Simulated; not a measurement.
# ZrO₂: electron bands, by shell

ZrO₂, tetragonal, space group P4₂/nmc (No. 137), with a = 3.596 Å and c = 5.177 Å. Calculated with the PBEsol functional (a plane-wave cutoff of 420 eV and 8 × 8 × 6 k-points). The size of the dots shows how much of each state lies on each shell, as shares of the weight projected on atoms.

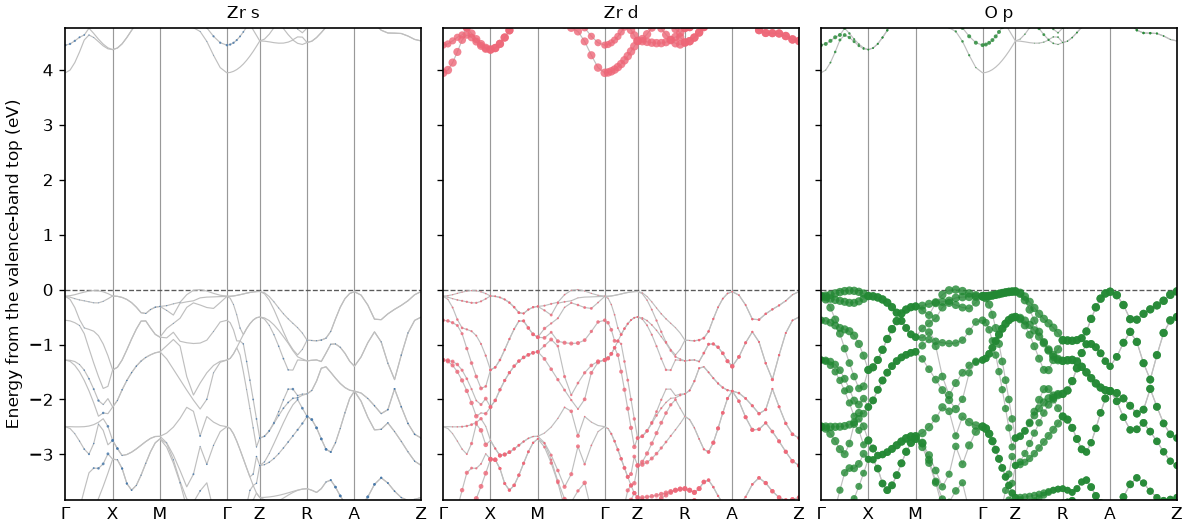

At the valence-band top, between Γ and M (about 40 % of the way from Γ), 98 % of the weight lies on O p and 2 % on Zr d. At the conduction-band bottom, at Γ, nearly all of the weight lies on Zr d. Along this path the valence-band top lies between Γ and M (about 40 % of the way from Γ) and the conduction-band bottom at Γ. The gap between them is 3.95 eV and indirect; the smallest vertical gap is 4.06 eV, at Γ. PBEsol as a rule gives too small a gap, so the measured one is probably larger. Pure ZrO₂ takes this form only at high temperature.

Run time: 5.4 s on 4 threads of Intel Xeon Platinum 8488C (Sapphire Rapids), shared host (SCF, bands and DOS, PBEsol, ZrO2, 6 atoms, k-mesh 8×8×6, cutoff 420 eV, dense mesh 12×12×8).
